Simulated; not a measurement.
TiO₂: single-point calculation

- system: TiO₂ (I4₁/amd, 6 atoms in the cell)
- method: DFT, PBE, dispersion d4, plane waves, PAW, no spin polarisation

The structure derives from a Materials Project entry.

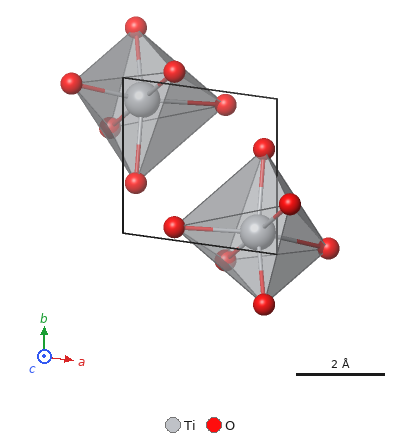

Figure 1. The structure as given in the input (polyhedral view of the cell of the calculation, along the c axis; polyhedra are completed across the faces of the cell).

## Results in brief

- outcome: converged
- space group (tolerance 0.01 Å): I4₁/amd (141)
- electrons treated: 48
- free energy: −7278.6030 eV
- Fermi energy: 8.440 eV
- gap on the k-point mesh: 2.14 eV
- pressure: 1.90 GPa
- largest force (length of the vector): 0.019 eV/Å
- hardware: 1 thread of Intel Xeon @ 2.50GHz (Skylake/Cascade Lake), 64 GiB of memory available, shared host
- wall time: 14 s
- peak memory: 0.5 GiB

Settings chosen away from the usual ones: hamiltonian.dispersion set to d4; scf.occupations.method set to methfessel_paxton (from gaussian); scf.occupations.width set to 0.15 (from 0.02); scf.mixing.preconditioner set to local_kerker.

## Input
```yaml
crystal:
  lattice:
    - [2.6734932312, -2.6735718194, -0.0200397008]
    - [2.6734932312, 2.6735718194, -0.0200397008]
    - [-2.6379681699, 0.0, 4.7688298425]
  atoms:
    - { symbol: Ti, position: [0.1250118845, 0.8749881155, 0.25] }
    - { symbol: Ti, position: [0.8749881155, 0.1250118845, 0.75] }
    - { symbol: O, position: [0.3340145609, 0.0840082067, 0.6680234282] }
    - { symbol: O, position: [0.6659854391, 0.9159917933, 0.3319765718] }
    - { symbol: O, position: [0.9159917933, 0.6659854391, 0.8319765718] }
    - { symbol: O, position: [0.0840082067, 0.3340145609, 0.1680234282] }
basis:
  ecutwfc: 420
kpoints:
  mp_grid: { grid: [8, 8, 6] }
hamiltonian:
  xc: pbe
  dispersion: d4
scf:
  occupations: { method: methfessel_paxton, width: 0.15 }
  mixing: { preconditioner: local_kerker }
output:
  forces: true
  eigenvalues: true
  stress: true
```

Run as:
```bash
dft run input.yaml --threads 1 --pin off --max-ram 2560MiB --backend cpu --events-out ev --progress --plain --runs-dir out
```

## Output
```
Engine: dft, x86_64-unknown-linux-gnu
Pseudopotentials: kind: paw
Pseudopotential: Ti, paw, valence charge 12, recommended cutoff 420 eV (normal), Ti.paw
Pseudopotential: O, paw, valence charge 6, recommended cutoff 420 eV (normal), O.paw
Functional definition: PBE
  parameter kappa = 0.804
  parameter beta = 0.06672455060314922
  exchange = pbe_x(kappa = kappa, mu = beta*pi^2/3)
  correlation = pbe_c(beta = beta)
Crystal: 6 atoms, lattice volume = 67.890 Å³
Basis set: ecut = 420 eV, 1315 PW (Γ), exchange–correlation on 54×54×80 points (8 copies of the dense FFT grid, shifted against one another)
Bands: 30, of which v1, the nominal top of the filled ones, is band 24 counted from 1 (23 counted from 0)
Symmetry: 4 space group operations
Space group: C2/c (ITA 15), of the structure as read, at distance tolerance 4.1e-5 Å
k-points: 114 of 384
Non-local potential: Ti, projectors of the file, l = 0: 3, l = 1: 2, l = 2: 3, l = 3: 1
Non-local potential: O, projectors of the file, l = 0: 2, l = 1: 2, l = 2: 1
PAW form: soft (Blöchl's): semilocal exchange-correlation on the pseudo side does not see the compensation charge
PAW one-centre angular grid: Ti, 590 points (default); XC on 64 Gauss nodes
PAW one-centre angular grid: O, 110 points (default); XC on 64 Gauss nodes
Initial density: superposition of atomic densities (neutral atoms: chi_scale 0, normalization atom), corrected by the library's trained network
Initial wavefunctions: pseudopotential atomic-orbital guess
Functional: x = pbe(κ = 0.804, μ = 0.2195149727645171), c = pbe(β = 0.06672455060314922)
SCF iter   1: F=—  HF=-7278.601360 eV  |F-HF|=—  |Δ(HF+E_count)|=         —  Δρ=3.44e-3  dr2=3.23e-3  ethr=1.77e-3  ⟨swp⟩=4.6  Hψ=13601  notcnv=0
SCF iter   2: F=—  HF=-7278.602348 eV  |F-HF|=—  |Δ(HF+E_count)|=   9.88e-4  S|Δr|=    0.00e0  Δρ=1.79e-3  dr2=6.74e-4  ethr=6.74e-6  ⟨swp⟩=2.2  Hψ=5880  notcnv=0
SCF iter   3: F=—  HF=-7278.602768 eV  |F-HF|=—  |Δ(HF+E_count)|=   4.20e-4  S|Δr|=    0.00e0  Δρ=8.48e-4  dr2=1.91e-4  ethr=1.40e-6  ⟨swp⟩=2.0  Hψ=4562  notcnv=0
automatic band count: iteration 3 solves 29 bands in place of 30: the levels show a gap, and the empty bands left out lie too high to hold charge; the band table lists the bands solved (type scf.n_extra_bands for more)
SCF iter   4: F=—  HF=-7278.602912 eV  |F-HF|=—  |Δ(HF+E_count)|=   1.43e-4  S|Δr|=    0.00e0  Δρ=9.68e-5  dr2=2.71e-6  ethr=3.97e-7  ⟨swp⟩=2.3  Hψ=5351  notcnv=0
SCF iter   5: F=—  HF=-7278.602976 eV  |F-HF|=—  |Δ(HF+E_count)|=   6.40e-5  S|Δr|=    0.00e0  Δρ=1.65e-5  dr2=8.92e-8  ethr=2.08e-10  ⟨swp⟩=5.8  Hψ=17023  notcnv=0
SCF iter   6: F=-7278.602976 eV  HF=-7278.602976 eV  |F-HF|=1.92e-9  |Δ(HF+E_count)|=   2.12e-8  S|Δr|=    0.00e0  Δρ=3.67e-6  dr2=4.27e-9  ethr=1.86e-10  ⟨swp⟩=2.8  Hψ=11846  notcnv=0
SCF 1 converged in 6 iterations: F = -7278.602976 eV  dr2 = 4.27e-9
  greatest PAW one-centre occupation: 0.999 electrons in one spin orbital (limit 2), on the Ti atom at site 1 (counted from 0), in its partial waves of l = 0
SCF converged after 6 iterations
Stability not checked: this state was not tested for a lower state beside it, because cold or Methfessel-Paxton smearing, or corrected tetrahedra, fill the levels in a way that the test cannot read (fill_not_monotonic; see scf.lower_state_search)
Free energy (F): -7278.602976 eV
Harris-Foulkes:  -7278.602976 eV  (|F-HF|=1.92e-9)
Internal energy: -7278.602976 eV  (E = F + TS)
E sigma→0 (E₀):  -7278.602976 eV
Fermi energy:    8.440396 eV
Step filling:    the computed levels leave a gap of 2.1397 eV = 14.3 smearing widths at the electron count; against every level under it full and every level over it empty, smearing changes F+E_penalty+E_count by +4.84e-23 meV and its σ→0 estimate by -1.20e-21 meV
--- Per-component energies (eV) ---
  E_band       = -453.152462
  E_kinetic    = 1248.676544
  E_local      = -3557.763537  (includes V_loc(G=0)·N_el)
  E_nonlocal   = 196.572286
  E_hartree    = 1379.981829
  E_xc         = -493.014672
  E_vxc        = -624.378624  (∫ρ·V_xc dr)
  E_paw        = -2722.343391  (= ΣΔE_a)
  E_vpaw       = -476.233214  (= ΣTr[D̂ρ^β])
  E_aug_tail   = 0.010011  (compensation charges beyond the density's cutoff)
  E_ewald      = -3329.583640
  E_disp       = -1.138405  (pairwise vdW)
  E_smearing   = 0.000000  (= −TS)
  E_closure    = -0.000000  (closes the sum)
  Σ components = -7278.602976   (vs F -7278.602976, Δ=0.00e0)
--- Forces (eV/Å), atoms counted from 1 ---
  atom   1  Ti    -0.00000000     0.00028108     0.00000000
  atom   2  Ti     0.00000000    -0.00028108    -0.00000000
  atom   3  O     -0.00030438     0.00011030    -0.01921654
  atom   4  O      0.00030438    -0.00011030     0.01921654
  atom   5  O      0.00030438     0.00011030     0.01921654
  atom   6  O     -0.00030438    -0.00011030    -0.01921654
  max |Σ_I F_I| component: 0.00e0 eV/Å
--- Stress (GPa, compression-positive) ---
        1.835967       0.000000       0.003259
        0.000000       1.835759       0.000000
        0.003257       0.000000       2.026751
  P = ⅓ Tr σ = 1.8995 GPa (18.995 kbar)
--- Band table (eV; the first three rows and the last of 114) ---
  k-point 0: bands = ["-48.9505", "-48.8882", "-25.4304", "-25.1935", "-25.1935", "-25.1203", "-25.1203", "-25.0305", "-10.2867", "-9.2855", "-9.1222", "-8.8026", "3.4553", "3.5948", "3.5948", "3.9360", "5.3040", "5.3040", "5.3715", "6.6139", "6.6205", "6.6205", "6.9008", "6.9008", "9.4996", "10.2457", "11.3499", "11.3499", "11.3875"]
  k-point 1: bands = ["-48.9464", "-48.8924", "-25.4045", "-25.2008", "-25.2008", "-25.1129", "-25.1129", "-25.0582", "-10.2068", "-9.2833", "-9.1745", "-8.8444", "3.5399", "3.6170", "3.6170", "3.8069", "5.3112", "5.3112", "5.6009", "6.4311", "6.4311", "6.4365", "7.0523", "7.0523", "9.5464", "10.1923", "11.2501", "11.2501", "11.4907"]
  k-point 2: bands = ["-48.9350", "-48.9039", "-25.3330", "-25.2126", "-25.2126", "-25.1332", "-25.1010", "-25.1010", "-9.9899", "-9.4222", "-9.1713", "-8.9496", "3.6627", "3.6627", "3.6791", "3.6798", "5.3281", "5.3281", "5.9210", "6.1461", "6.2000", "6.2000", "7.2003", "7.2004", "9.6765", "10.0491", "11.1814", "11.1814", "11.5687"]
  k-point 113: bands = ["-48.9153", "-48.9153", "-25.3935", "-25.3935", "-25.2415", "-25.2415", "-25.0671", "-25.0671", "-8.9049", "-8.9049", "-8.5695", "-8.5695", "2.9099", "2.9099", "3.1303", "3.1303", "3.5591", "3.5591", "4.7101", "4.7101", "5.2886", "5.2886", "7.3599", "7.3599", "10.7613", "10.7613", "11.2313", "11.2313", "12.3029"]
```

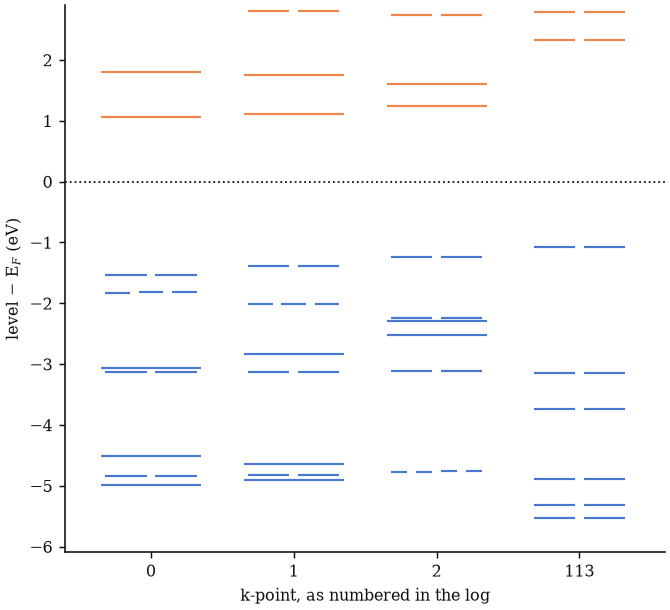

Figure 2. Kohn–Sham levels near the Fermi level (dotted) at the few k-points that the log prints; levels within 0.02 eV of each other stand side by side. Among these points the highest filled and lowest empty levels are 2.14 eV apart, which is the gap on the mesh.
